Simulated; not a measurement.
**Run report: CO2, single-point calculation**

CO2 (6 atoms in the cell), computed with DFT, PBE, plane waves, PAW, no spin polarisation.

The structure derives from an entry of the Crystallography Open Database. Figures and captions count atoms from 1; the log counts them from 0 in places.

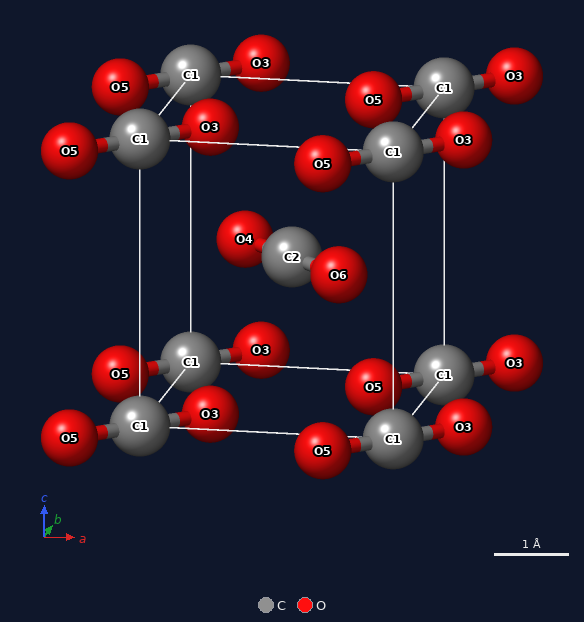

Fig. 1: The input geometry (ball-and-stick view of the cell of the calculation, seen slightly off an axis; atoms are numbered from 1 in the order of the input). An atom can appear more than once, as a periodic image.

## Input file
```yaml
crystal:
  lattice:
    - [3.535335810268, 0.0, 0.0]
    - [0.0, 3.535335810268, 0.0]
    - [0.0, 0.0, 4.059758923175]
  atoms:
    - { symbol: C, position: [-1.927210058869e-21, -8.287003253137e-20, 0.0] }
    - { symbol: C, position: [0.5, 0.5, 0.5] }
    - { symbol: O, position: [0.2316650310159, 0.2316650310159, 0.0] }
    - { symbol: O, position: [0.2683349689841, 0.7316650310159, 0.5] }
    - { symbol: O, position: [0.7683349689841, 0.7683349689841, 0.0] }
    - { symbol: O, position: [0.7316650310159, 0.2683349689841, 0.5] }
basis:
  ecutwfc: 420
  ecutrho_ratio: 4
kpoints:
  mp_grid: { grid: [6, 6, 6] }
hamiltonian:
  xc: pbe
scf:
  occupations: { method: gaussian, width: 0.05 }
  eigensolver: { kind: davidson }
output:
  forces: true
  stress: true
```

Command:
```bash
dft run input.yaml --threads 4 --pin off --max-ram 8192MiB --backend cpu --events-out ev --progress --plain --runs-dir out
```

## The program's output
```
Engine: dft, aarch64-unknown-linux-gnu
Pseudopotentials: kind: paw
Pseudopotential: C, paw, valence charge 4, recommended cutoff 420 eV (normal), C.paw
Pseudopotential: O, paw, valence charge 6, recommended cutoff 420 eV (normal), O.paw
Functional definition: PBE
  parameter kappa = 0.804
  parameter beta = 0.06672455060314922
  exchange = pbe_x(kappa = kappa, mu = beta*pi^2/3)
  correlation = pbe_c(beta = beta)
Crystal: 6 atoms, lattice volume = 50.741 Å³
Basis set: ecut = 420 eV, 969 PW (Γ), exchange–correlation on 48×48×60 points (8 copies of the dense FFT grid, shifted against one another)
Bands: 22, of which v1, the nominal top of the filled ones, is band 16 counted from 1 (15 counted from 0)
Symmetry: 16 space group operations
Space group: P42/mnm (ITA 136), of the structure as read, at distance tolerance 3.7e-5 Å
k-points: 40 of 216
Non-local potential: C, projectors of the file, l = 0: 2, l = 1: 2, l = 2: 1
Non-local potential: O, projectors of the file, l = 0: 2, l = 1: 2, l = 2: 1
PAW form: soft (Blöchl's): semilocal exchange-correlation on the pseudo side does not see the compensation charge
PAW one-centre angular grid: C, 110 points (default); XC on 64 Gauss nodes
PAW one-centre angular grid: O, 110 points (default); XC on 64 Gauss nodes
Initial density: superposition of atomic densities (neutral atoms: chi_scale 0, normalization atom), corrected by the library's trained network
Initial wavefunctions: pseudopotential atomic-orbital guess
Functional: x = pbe(κ = 0.804, μ = 0.2195149727645171), c = pbe(β = 0.06672455060314922)
SCF iter   1: F=—  HF=-2767.660350 eV  |F-HF|=—  |Δ(HF+E_count)|=         —  Δρ=1.19e-2  dr2=2.83e-2  ethr=1.77e-3  ⟨swp⟩=5.7  Hψ=3859  notcnv=0
preconditioner: auto → Resta (q_TF=auto, 2.527 Å⁻¹)  ε∞=4.0  [insulator: Δε(μ)=5.567 eV  Ē_g=16.968 eV  σ=0.050 eV  W_gap=1.00  n_scr=18 (ndim 8)  ℏωp=29.5 eV  f_vac=0.000  D(μ)=0.00/eV (n_scr^D=0)  ε∞_Penn≈4.0]
SCF iter   2: F=—  HF=-2767.659489 eV  |F-HF|=—  |Δ(HF+E_count)|=   8.62e-4  Δρ=6.08e-3  dr2=8.07e-3  ethr=8.85e-5  ⟨swp⟩=3.3  Hψ=1915  notcnv=0  defer=2
iter 3 solved again at ethr=3.66e-7 eV; its pass at ethr=2.52e-5 eV (dr2=1.17e-4 eV) is discarded
SCF iter   3: F=—  HF=-2767.658791 eV  |F-HF|=—  |Δ(HF+E_count)|=   6.97e-4  Δρ=7.41e-4  dr2=1.14e-4  ethr=3.66e-7  ⟨swp⟩=3.5  Hψ=3705  notcnv=0
automatic band count: iteration 3 solves 19 bands in place of 22: the levels show a gap, and the empty bands left out lie too high to hold charge; the band table lists the bands solved (type scf.n_extra_bands for more)
SCF iter   4: F=—  HF=-2767.658841 eV  |F-HF|=—  |Δ(HF+E_count)|=   4.96e-5  Δρ=2.66e-4  dr2=2.54e-5  ethr=3.55e-7  ⟨swp⟩=2.8  Hψ=1476  notcnv=0
SCF iter   5: F=—  HF=-2767.658969 eV  |F-HF|=—  |Δ(HF+E_count)|=   1.28e-4  Δρ=5.52e-5  dr2=1.38e-6  ethr=7.93e-8  ⟨swp⟩=3.0  Hψ=1650  notcnv=0
SCF iter   6: F=-2767.658969 eV  HF=-2767.658969 eV  |F-HF|=3.11e-8  |Δ(HF+E_count)|=   3.75e-7  Δρ=1.92e-5  dr2=8.99e-8  ethr=4.32e-9  ⟨swp⟩=3.0  Hψ=1744  notcnv=0
SCF 1 converged in 6 iterations: F = -2767.658969 eV  dr2 = 8.99e-8
  Residual-converged pass: ⟨swp⟩=3.7  Hψ=2095  notcnv=0  max |occ|·‖R‖ = 6.5e-6 eV (tolerance 6.7e-6 eV)  dr2=8.67e-8  dr2_onsite=7.11e-9  max |Δocc| = 0.0e0
  greatest PAW one-centre occupation: 0.888 electrons in one spin orbital (limit 2), on the O atom at site 4 (counted from 0), in its partial waves of l = 0
SCF converged after 6 iterations
Free energy (F): -2767.658969 eV
Harris-Foulkes:  -2767.658969 eV  (|F-HF|=3.11e-8)
Internal energy: -2767.658969 eV  (E = F + TS)
E sigma→0 (E₀):  -2767.658969 eV
Fermi energy:    6.918014 eV
--- Per-component energies (eV) ---
  E_band       = -140.551453
  E_kinetic    = 884.991765
  E_local      = -1690.845094  (includes V_loc(G=0)·N_el)
  E_nonlocal   = 252.127009
  E_hartree    = 531.221441
  E_xc         = -386.822561
  E_vxc        = -489.521795  (∫ρ·V_xc dr)
  E_paw        = -833.588415  (= ΣΔE_a)
  E_vpaw       = -159.747993  (= ΣTr[D̂ρ^β])
  E_aug_tail   = 0.010013  (compensation charges beyond the density's cutoff)
  E_ewald      = -1524.753128
  E_smearing   = -0.000000  (= −TS)
  E_closure    = 0.000000  (closes the sum)
  Σ components = -2767.658969   (vs F -2767.658969, Δ=0.00e0)
--- Forces (eV/Å), atoms counted from 1 ---
  atom   1  C      0.00000000    -0.00000000     0.00000000
  atom   2  C      0.00000000     0.00000000     0.00000000
  atom   3  O      0.00166717     0.00166717     0.00000000
  atom   4  O     -0.00166717     0.00166717     0.00000000
  atom   5  O     -0.00166717    -0.00166717     0.00000000
  atom   6  O      0.00166717    -0.00166717     0.00000000
  max |Σ_I F_I| component: 1.39e-17 eV/Å
--- Stress (GPa, compression-positive) ---
       28.911269       0.000000       0.000000
        0.000000      28.911269       0.000000
        0.000000       0.000000      28.827166
  P = ⅓ Tr σ = 28.8832 GPa (288.832 kbar)
```

## Results in brief

```csv
quantity,value
outcome,converged
space group (tolerance 0.01 Å),P4₂/mnm (136)
electrons treated,32
free energy,−2767.6590 eV
Fermi energy,6.918 eV
pressure,28.88 GPa
largest force (length of the vector),0.002 eV/Å
hardware,"4 threads of Arm Neoverse V2, 24 GiB of memory available, shared host"
wall time,0.61 s (CPU time 2 s)
peak memory,0.32 GiB
```

Settings chosen away from the usual ones: scf.eigensolver.kind = "davidson". The cell is under a pressure of 29 GPa at this level, so it is not at its equilibrium volume.
